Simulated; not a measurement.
Fe3Co2: single-point calculation

System: Fe3Co2 (R-3m, 5 atoms in the cell).
Method: DFT, PBE, plane waves, PAW, spin-polarised.

The structure was made by a generator, so it may or may not be a known phase. Figures and captions count atoms from 1; the log counts them from 0 in places.

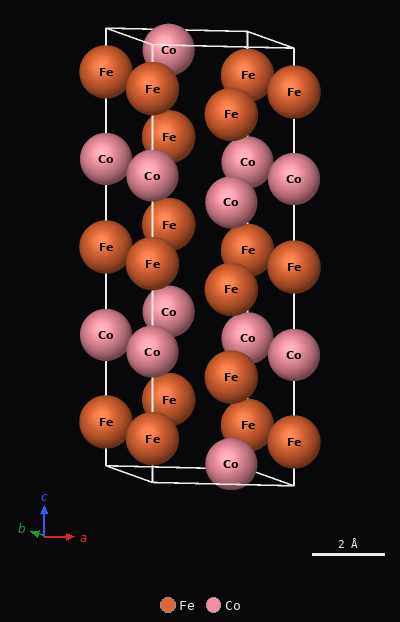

*The structure (spheres-only view of the cell 3 times as large as that of the calculation, set on its symmetry axes, seen slightly off an axis). An atom can appear more than once, as a periodic image.*

**The input**
```yaml
crystal:
  lattice:
    - [2.0116267215, 1.1614132291, 4.0992929531]
    - [-2.0116267215, 1.1614132291, 4.0992929531]
    - [0.0, -2.3228264583, 4.0992929531]
  atoms:
    - { symbol: Fe, position: [0.8997939291, 0.8997939291, 0.8997939291], spin: 2.89 }
    - { symbol: Fe, position: [0.5, 0.5, 0.5], spin: 2.75 }
    - { symbol: Fe, position: [0.1002060709, 0.1002060709, 0.1002060709], spin: 2.89 }
    - { symbol: Co, position: [0.7009749926, 0.7009749926, 0.7009749926], spin: 2.07 }
    - { symbol: Co, position: [0.2990250074, 0.2990250074, 0.2990250074], spin: 2.07 }
basis:
  ecutwfc: 420
  xc_grid: 1
kpoints:
  mp_grid: { grid: [12, 12, 12] }
hamiltonian:
  xc: pbe
scf:
  occupations: { method: tetrahedron }
  algorithm: density_mixing
output:
  forces: true
  eigenvalues: true
  stress: true
magnetization:
  spin_polarized: true
```

Machine: 4 threads of Intel Xeon @ 2.50GHz (Skylake/Cascade Lake), 189 GiB of memory available, shared host.

Launch command:
```bash
dft run input.yaml --threads 4 --pin off --max-ram 8192MiB --backend cpu --events-out ev --progress --plain --runs-dir out
```

**Log**
```
Warning: output.forces, output.stress, relax.cell or npt_langevin: where a Kohn–Sham band that disperses or a degenerate level is filled in part under the method tetrahedron, the forces or the stress that this run publishes need not agree with its energy (scf.occupations.method in the input reference, under Limitations); prefer a smearing scheme for the forces or the stress
Engine: dft, x86_64-unknown-linux-gnu
Pseudopotentials: kind: paw
Pseudopotential: Fe, paw, valence charge 16, recommended cutoff 420 eV (normal), Fe.paw
Pseudopotential: Co, paw, valence charge 17, recommended cutoff 420 eV (normal), Co.paw
Functional definition: PBE
  parameter kappa = 0.804
  parameter beta = 0.06672455060314922
  exchange = pbe_x(kappa = kappa, mu = beta*pi^2/3)
  correlation = pbe_c(beta = beta)
Crystal: 5 atoms, lattice volume = 57.464 Å³
Basis set: ecut = 420 eV, 1141 PW (Γ)
Bands: 57, of which v1, the nominal top of the filled ones, is band 41 counted from 1 (40 counted from 0)
Symmetry: 12 space group operations
Space group: R-3m (ITA 166), of the structure as read, at distance tolerance 3.9e-5 Å
Magnetic group: BNS 166.97 (UNI 1327), of the structure as read, at distance tolerance 3.9e-5 Å
k-points: 189 of 1728
Non-local potential: Fe, projectors of the file, l = 0: 3, l = 1: 2, l = 2: 3, l = 3: 1
Non-local potential: Co, projectors of the file, l = 0: 3, l = 1: 2, l = 2: 3, l = 3: 1
PAW form: soft (Blöchl's): semilocal exchange-correlation on the pseudo side does not see the compensation charge
PAW one-centre angular grid: Fe, 590 points (default); XC on 64 Gauss nodes
PAW one-centre angular grid: Co, 590 points (default); XC on 64 Gauss nodes
Initial density: superposition of atomic densities (chi_scale 0.1, normalization cell)
Starting moments: Σ|m| = 12.67 μB on 5 of 5 sites
Initial wavefunctions: pseudopotential atomic-orbital guess
Functional: x = pbe(κ = 0.804, μ = 0.2195149727645171), c = pbe(β = 0.06672455060314922)
iter 1 solved again at ethr=1.38e-3 eV; its pass at ethr=3.10e-3 eV (dr2=1.13e0 eV) is discarded
SCF iter   1: F=—  HF=-23693.150248 eV  |F-HF|=—  |Δ(HF+E_count)|=         —  Δρ=4.84e-2 (↑2.68e-2 ↓4.84e-2)  dr2=1.14e0  dr2_m=3.60e-1  M=11.373 μB ∫|m|=11.501 μB  β_m=0.30  ethr=1.38e-3  ⟨swp⟩=1.1  Hψ=93751  notcnv=0
preconditioner: auto → Kerker (q_TF=auto, 2.895 Å⁻¹)  [metal: no gap  n_scr=20 (ndim 8)  ℏωp=31.7 eV  f_vac=0.000]
spin=Collinear: Kerker preconditioning applied to the charge; magnetization (m = ρ↑ − ρ↓) channel mixes plain (no charge-response kernel on spin).
SCF iter   2: F=—  HF=-23693.420049 eV  |F-HF|=—  |Δ(HF+E_count)|=   2.70e-1  Δρ=3.14e-2 (↑1.68e-2 ↓3.14e-2)  dr2=3.85e-1  dr2_m=1.95e-1  M=11.299 μB ∫|m|=11.532 μB  β_m=0.30  ethr=1.38e-3  ⟨swp⟩=2.2  Hψ=31185  notcnv=0  defer=1
SCF iter   3: F=—  HF=-23693.606564 eV  |F-HF|=—  |Δ(HF+E_count)|=   1.87e-1  Δρ=2.77e-2 (↑1.11e-2 ↓2.77e-2)  dr2=3.30e-1  dr2_m=1.41e-1  M=11.289 μB ∫|m|=11.618 μB  β_m=0.30  ethr=4.70e-4  ⟨swp⟩=2.1  Hψ=28478  notcnv=0  defer=700
SCF iter   4: F=—  HF=-23693.684985 eV  |F-HF|=—  |Δ(HF+E_count)|=   7.84e-2  Δρ=1.49e-2 (↑1.03e-2 ↓1.49e-2)  dr2=1.84e-2  dr2_m=7.57e-2  M=11.248 μB ∫|m|=11.657 μB  β_m=0.30  ethr=4.02e-4  ⟨swp⟩=2.0  Hψ=27704  notcnv=0  defer=756
SCF iter   5: F=—  HF=-23693.767041 eV  |F-HF|=—  |Δ(HF+E_count)|=   8.21e-2  Δρ=1.18e-2 (↑1.18e-2 ↓8.78e-3)  dr2=1.60e-2  dr2_m=5.15e-2  M=11.225 μB ∫|m|=11.698 μB  β_m=0.30  ethr=2.24e-5  ⟨swp⟩=3.0  Hψ=46215  notcnv=0  defer=865
SCF iter   6: F=—  HF=-23693.806628 eV  |F-HF|=—  |Δ(HF+E_count)|=   3.96e-2  Δρ=9.12e-3 (↑9.12e-3 ↓6.58e-3)  dr2=4.64e-3  dr2_m=3.14e-2  M=11.211 μB ∫|m|=11.736 μB  β_m=0.30  ethr=1.95e-5  ⟨swp⟩=2.0  Hψ=31471  notcnv=0  defer=1356
SCF iter   7: F=—  HF=-23693.830437 eV  |F-HF|=—  |Δ(HF+E_count)|=   2.38e-2  Δρ=6.94e-3 (↑6.94e-3 ↓5.97e-3)  dr2=1.85e-3  dr2_m=2.15e-2  M=11.206 μB ∫|m|=11.773 μB  β_m=1.00  ethr=5.66e-6  ⟨swp⟩=2.0  Hψ=33625  notcnv=0  defer=1958
SCF iter   8: F=—  HF=-23693.850122 eV  |F-HF|=—  |Δ(HF+E_count)|=   1.97e-2  Δρ=2.42e-3 (↑2.42e-3 ↓2.22e-3)  dr2=1.58e-3  dr2_m=2.45e-3  M=11.179 μB ∫|m|=11.854 μB  β_m=1.00  ethr=2.26e-6  ⟨swp⟩=3.0  Hψ=45394  notcnv=0  defer=2075
SCF iter   9: F=—  HF=-23693.855463 eV  |F-HF|=—  |Δ(HF+E_count)|=   5.34e-3  Δρ=9.86e-4 (↑9.86e-4 ↓5.49e-4)  dr2=3.22e-4  dr2_m=2.28e-4  M=11.174 μB ∫|m|=11.878 μB  β_m=1.00  ethr=1.92e-6  ⟨swp⟩=2.1  Hψ=31557  notcnv=0  defer=2117
SCF iter  10: F=—  HF=-23693.859175 eV  |F-HF|=—  |Δ(HF+E_count)|=   3.71e-3  Δρ=5.48e-4 (↑5.48e-4 ↓3.60e-4)  dr2=6.14e-5  dr2_m=8.18e-5  M=11.178 μB ∫|m|=11.891 μB  β_m=0.30  ethr=3.92e-7  ⟨swp⟩=3.0  Hψ=41665  notcnv=0  defer=2117
Mixer restart at iter 10: flushing history
spin-set hold released at iteration 10 (site moments contracting): the magnetisation degrees of freedom join the quasi-Newton model from the next iteration; the mixer history was flushed
SCF iter  11: F=—  HF=-23693.862024 eV  |F-HF|=—  |Δ(HF+E_count)|=   2.85e-3  Δρ=8.68e-4 (↑4.92e-4 ↓8.68e-4)  dr2=2.63e-4  dr2_m=2.04e-4  M=11.183 μB ∫|m|=11.899 μB  β_m=0.65  ethr=7.48e-8  ⟨swp⟩=2.9  Hψ=40834  notcnv=0  defer=2117
SCF iter  12: F=—  HF=-23693.865509 eV  |F-HF|=—  |Δ(HF+E_count)|=   3.49e-3  Δρ=4.01e-3 (↑1.92e-3 ↓4.01e-3)  dr2=1.74e-2  dr2_m=6.38e-4  M=11.177 μB ∫|m|=11.900 μB  β_m=0.36  ethr=7.48e-8  ⟨swp⟩=3.4  Hψ=49985  notcnv=0  defer=2117  recentre
SCF iter  13: F=—  HF=-23693.864988 eV  |F-HF|=—  |Δ(HF+E_count)|=   5.21e-4  Δρ=7.88e-4 (↑3.12e-4 ↓7.88e-4)  dr2=2.36e-4  dr2_m=1.38e-4  M=11.190 μB ∫|m|=11.915 μB  β_m=0.62  ethr=7.48e-8  ⟨swp⟩=3.2  Hψ=45631  notcnv=0  defer=2117
SCF iter  14: F=—  HF=-23693.865188 eV  |F-HF|=—  |Δ(HF+E_count)|=   2.00e-4  Δρ=1.20e-3 (↑5.01e-4 ↓1.20e-3)  dr2=1.59e-3  dr2_m=7.60e-5  M=11.191 μB ∫|m|=11.919 μB  β_m=0.43  ethr=7.48e-8  ⟨swp⟩=3.0  Hψ=42187  notcnv=0  defer=2117  recentre
SCF iter  15: F=—  HF=-23693.865119 eV  |F-HF|=—  |Δ(HF+E_count)|=   6.89e-5  Δρ=6.39e-5 (↑6.39e-5 ↓4.47e-5)  dr2=2.15e-6  dr2_m=4.52e-7  M=11.192 μB ∫|m|=11.921 μB  β_m=0.44  ethr=7.48e-8  ⟨swp⟩=3.0  Hψ=39257  notcnv=0  defer=2117
SCF iter  16: F=—  HF=-23693.865118 eV  |F-HF|=—  |Δ(HF+E_count)|=   1.83e-6  Δρ=6.85e-5 (↑3.01e-5 ↓6.85e-5)  dr2=3.09e-6  dr2_m=3.83e-7  M=11.192 μB ∫|m|=11.921 μB  β_m=0.44  ethr=2.62e-9  ⟨swp⟩=2.5  Hψ=37039  notcnv=0  defer=2117
SCF iter  17: F=—  HF=-23693.865120 eV  |F-HF|=—  |Δ(HF+E_count)|=   2.74e-6  Δρ=3.21e-5 (↑1.44e-5 ↓3.21e-5)  dr2=6.50e-7  dr2_m=1.03e-7  M=11.192 μB ∫|m|=11.921 μB  β_m=0.51  ethr=2.62e-9  ⟨swp⟩=2.0  Hψ=23137  notcnv=0  defer=2117
iter 18 met the thresholds in force, and the SCF goes on: an eigenvalue changes by 87.82 meV, over its tolerance of 10.00 meV (output.eigenvalues, Limitations)
SCF iter  18: F=-23693.865123 eV  HF=-23693.865123 eV  |F-HF|=2.45e-8  |Δ(HF+E_count)|=   2.90e-6  Δρ=6.84e-6 (↑6.84e-6 ↓6.31e-6)  dr2=4.81e-8  dr2_m=6.10e-9  M=11.192 μB ∫|m|=11.921 μB  β_m=0.75  ethr=1.22e-10  ⟨swp⟩=4.8  Hψ=94103  notcnv=0
iter 19 met the thresholds in force, and the SCF goes on: an eigenvalue changes by 87.82 meV, over its tolerance of 10.00 meV (output.eigenvalues, Limitations)
SCF iter  19: F=-23693.865124 eV  HF=-23693.865124 eV  |F-HF|=8.02e-8  |Δ(HF+E_count)|=   1.02e-6  Δρ=8.79e-6 (↑4.47e-6 ↓8.79e-6)  dr2=8.82e-8  dr2_m=3.87e-9  M=11.192 μB ∫|m|=11.921 μB  β_m=0.76  ethr=5.87e-11  ⟨swp⟩=1.5  Hψ=62188  notcnv=0
SCF iter  20: F=-23693.865122 eV  HF=-23693.865122 eV  |F-HF|=1.90e-7  |Δ(HF+E_count)|=   1.98e-6  Δρ=1.62e-5 (↑4.26e-6 ↓1.62e-5)  dr2=2.03e-7  dr2_m=1.99e-8  M=11.192 μB ∫|m|=11.921 μB  β_m=0.55  ethr=5.87e-11  ⟨swp⟩=2.2  Hψ=30306  notcnv=0  defer=2117  recentre
SCF iter  21: F=-23693.865124 eV  HF=-23693.865124 eV  |F-HF|=1.15e-9  |Δ(HF+E_count)|=   1.50e-6  Δρ=8.23e-7 (↑8.23e-7 ↓6.98e-7)  dr2=1.21e-9  dr2_m=4.02e-11  M=11.192 μB ∫|m|=11.921 μB  ethr=5.87e-11  ⟨swp⟩=2.0  Hψ=62178  notcnv=0
SCF 1 converged in 21 iterations: F = -23693.865124 eV  dr2 = 1.21e-9
  greatest PAW one-centre occupation: 1.002 electrons in one spin orbital (limit 2), on the Fe atom at site 1 (counted from 0), in its partial waves of l = 1
```

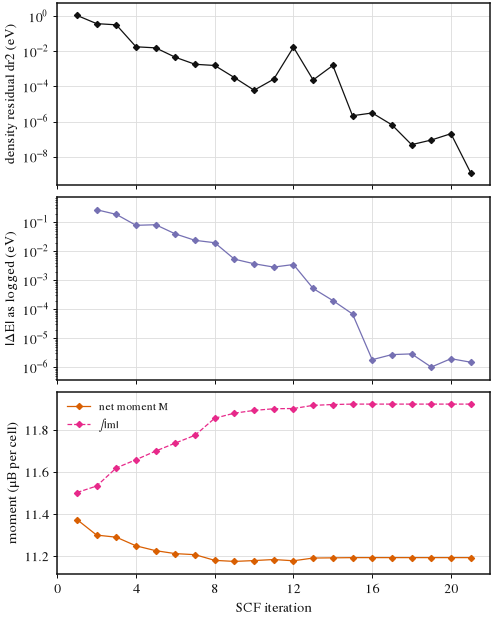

*Convergence of the self-consistent field: density residual dr2, size of the energy change and magnetic moment against the SCF iteration.*

The residual falls unevenly and jumps up by a factor of two or more 4 times on the way down. The net moment goes from 11.4 to 11.2 μB per cell.

```
this state was not tested for a lower state beside it, because cold or Methfessel-Paxton smearing, or corrected tetrahedra, fill the levels in a way that the test cannot read (fill_not_monotonic; see scf.lower_state_search)
SCF converged after 21 iterations
an eigenvalue changed by more than its tolerance at an iteration that met the thresholds in force, so the SCF went on 2 times: the last check found none over its tolerance
Magnetization: 11.1918 μB (46.5959 up, 35.4041 down)
Absolute magnetization: 11.9229 μB (∫|ρ↑−ρ↓|, with the PAW one-centre terms)
Spin contamination: 0.2157 ħ² per cell (⟨S²⟩ above its minimum at these occupations)
Per-site moments (μB) at R_I (Å): [(2.6202875408032646, 1.0085836183548917), (2.480468536405482, 1.0157507293765564), (2.620287540803264, 1.0085836183548917), (1.8780091904681986, 1.0085836183548917), (1.8780091904681988, 1.0085836183548917)]
Free energy (F): -23693.865124 eV
Harris-Foulkes:  -23693.865124 eV  (|F-HF|=1.15e-9)
Internal energy: -23693.865135 eV  (E = F + TS)
E sigma→0 (E₀):  -23693.865124 eV
Entropy (-TS):   0.000011 eV (0.002 meV/atom)
Fermi energy:    18.257190 eV
--- Per-component energies (eV) ---
  E_band       = -1173.152226
  E_kinetic    = 1952.966882
  E_local      = -12075.154430  (includes V_loc(G=0)·N_el)
  E_nonlocal   = 1567.022073
  E_hartree    = 5060.198149
  E_xc         = -670.075580
  E_vxc        = -863.584134  (∫ρ·V_xc dr)
  E_paw        = -7130.620175  (= ΣΔE_a)
  E_vpaw       = -1874.803446  (= ΣTr[D̂ρ^β])
  E_aug_tail   = 0.002114  (compensation charges beyond the density's cutoff)
  E_ewald      = -12398.204169
  E_smearing   = 0.000011  (= −TS)
  E_closure    = 0.000000  (closes the sum)
  Σ components = -23693.865124   (vs F -23693.865124, Δ=0.00e0)
--- Forces (eV/Å), atoms counted from 1 ---
  atom   1  Fe     0.00000000     0.00000000    -0.00369718
  atom   2  Fe     0.00000000    -0.00000000    -0.00000000
  atom   3  Fe    -0.00000000    -0.00000000     0.00369718
  atom   4  Co     0.00000000    -0.00000000     0.01344854
  atom   5  Co    -0.00000000     0.00000000    -0.01344854
  max |Σ_I F_I| component: 3.47e-18 eV/Å
--- Stress (GPa, compression-positive) ---
       -0.273551       0.000000       0.000000
        0.000000      -0.273551      -0.000000
        0.000000      -0.000000      -0.134687
  P = ⅓ Tr σ = -0.2273 GPa (-2.273 kbar)
--- Band table (eV; the first three rows and the last of 378) ---
  k-point 0 ↑: bands = ["-78.2488", "-78.2199", "-70.2361", "-70.2079", "-69.9592", "-41.5296", "-41.5296", "-41.4942", "-41.4875", "-41.4287", "-41.4287", "-36.3393", "-36.2997", "-36.2997", "-36.2722", "-36.2722", "-36.1806", "-36.0718", "-35.9469", "-35.9469", "9.3647", "13.8787", "13.8787", "13.9768", "13.9768", "14.3906", "14.3906", "14.4108", "14.4108", "14.6784", "14.7039", "15.2570", "15.4145", "15.4616", "15.4616", "15.5147", "16.3521", "16.3521", "16.7650", "16.7650", "16.9508", "16.9508", "17.0314", "17.0314", "17.4644", "17.4644", "21.8131", "21.9595", "25.1044", "25.1044", "25.1245", "25.1245", "26.7557", "27.1722", "28.5757", "28.5757", "28.6035"]
  k-point 1 ↑: bands = ["-78.2484", "-78.2203", "-70.2357", "-70.2081", "-69.9594", "-41.5303", "-41.5299", "-41.4951", "-41.4862", "-41.4289", "-41.4281", "-36.3397", "-36.3021", "-36.3014", "-36.2704", "-36.2699", "-36.1810", "-36.0704", "-35.9482", "-35.9461", "9.4671", "13.7791", "13.9063", "14.0145", "14.0388", "14.1796", "14.2381", "14.3715", "14.4576", "14.8550", "14.9152", "15.2251", "15.4111", "15.4569", "15.5052", "15.6144", "16.3306", "16.3623", "16.7583", "16.7585", "16.8823", "16.8875", "16.9430", "16.9631", "17.4791", "17.5942", "21.4502", "22.3520", "23.4113", "24.0929", "25.6131", "26.2937", "27.3646", "27.3871", "27.5126", "28.0518", "28.2262"]
  k-point 2 ↑: bands = ["-78.2470", "-78.2216", "-70.2345", "-70.2086", "-69.9601", "-41.5320", "-41.5304", "-41.4976", "-41.4824", "-41.4297", "-41.4265", "-36.3411", "-36.3078", "-36.3036", "-36.2667", "-36.2658", "-36.1822", "-36.0666", "-35.9518", "-35.9441", "9.7697", "13.6744", "13.8115", "13.9869", "14.0276", "14.1043", "14.1237", "14.3685", "14.5354", "14.9470", "15.2127", "15.3168", "15.4334", "15.4415", "15.6410", "15.7842", "16.2655", "16.3866", "16.5716", "16.6264", "16.7721", "16.7791", "16.9002", "16.9758", "17.4469", "17.7768", "20.9722", "21.6383", "22.9082", "23.2790", "25.4206", "26.2399", "26.4262", "27.5204", "27.5967", "28.4018", "29.9260"]
  k-point 188 ↓: bands = ["-75.9359", "-75.9053", "-67.1470", "-67.1411", "-67.0364", "-39.2796", "-39.2796", "-39.2374", "-39.2290", "-39.1691", "-39.1691", "-33.3307", "-33.3307", "-33.3152", "-33.2778", "-33.2778", "-33.1938", "-33.1772", "-33.0746", "-33.0746", "11.6692", "11.8959", "14.9098", "14.9098", "15.5637", "15.6995", "16.0977", "16.0977", "16.0998", "16.0998", "16.6584", "16.6584", "17.1306", "17.1306", "18.6084", "18.6979", "18.6979", "19.2859", "19.2953", "19.2953", "19.7528", "19.7528", "19.9166", "19.9166", "20.0854", "20.1056", "20.1056", "25.6606", "25.6606", "25.7197", "25.7197", "27.5766", "27.7053", "27.7945", "27.7945", "27.9723", "32.9281"]
```

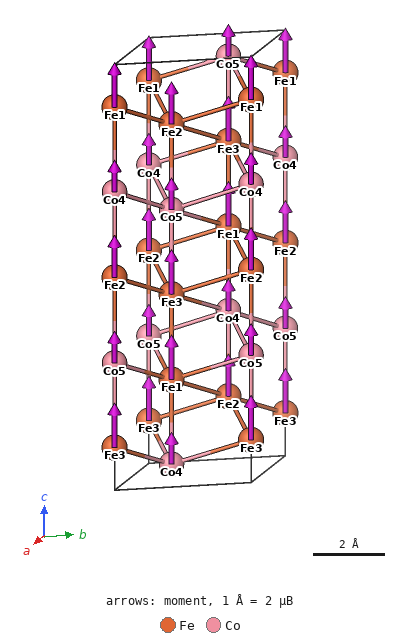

*Magnetic moments of the sites as pink arrows (ball-and-stick view of the cell 3 times as large as that of the calculation, set on its symmetry axes, seen slightly off an axis; atoms are numbered from 1 in the order of the input); small moments hardly show. The run is collinear, so the axis drawn is arbitrary.*

Site moments: Fe1, Fe3 (2.62 μB); Fe2 (2.48 μB); Co4, Co5 (1.88 μB). They are counted near the atoms and needn't add up to the moment of the cell.

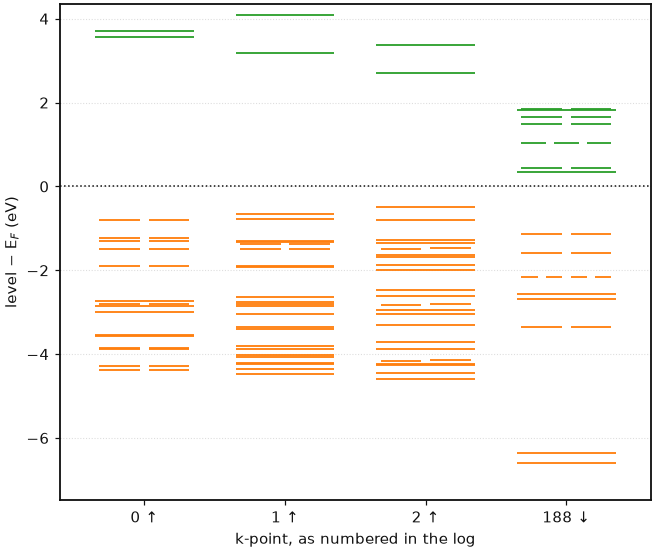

*Kohn–Sham levels near the Fermi level (dotted) at the few k-points that the log prints; levels within 0.02 eV of each other stand side by side.*

The system is metallic on the full mesh.

**Results in brief**

```tsv
quantity	value
outcome	converged
space group (tolerance 0.01 Å)	R-3m (166)
electrons treated	82
free energy	−23693.8651 eV
Fermi energy	18.257 eV
gap on the k-point mesh	none (metallic)
net moment of the cell	11.19 μB
integrated absolute moment	11.92 μB
pressure	−0.23 GPa
largest force (length of the vector)	0.013 eV/Å
wall time	73 s (CPU time 4.4 min)
peak memory	1.1 GiB
```

Settings chosen away from the usual ones: scf.algorithm set to density_mixing; scf.occupations.width removed; scf.occupations.method set to tetrahedron (from gaussian); basis.xc_grid set to 1. The program warns: the state was not tested for a lower one; forces and stress from tetrahedron occupations may miss the slope of the energy.
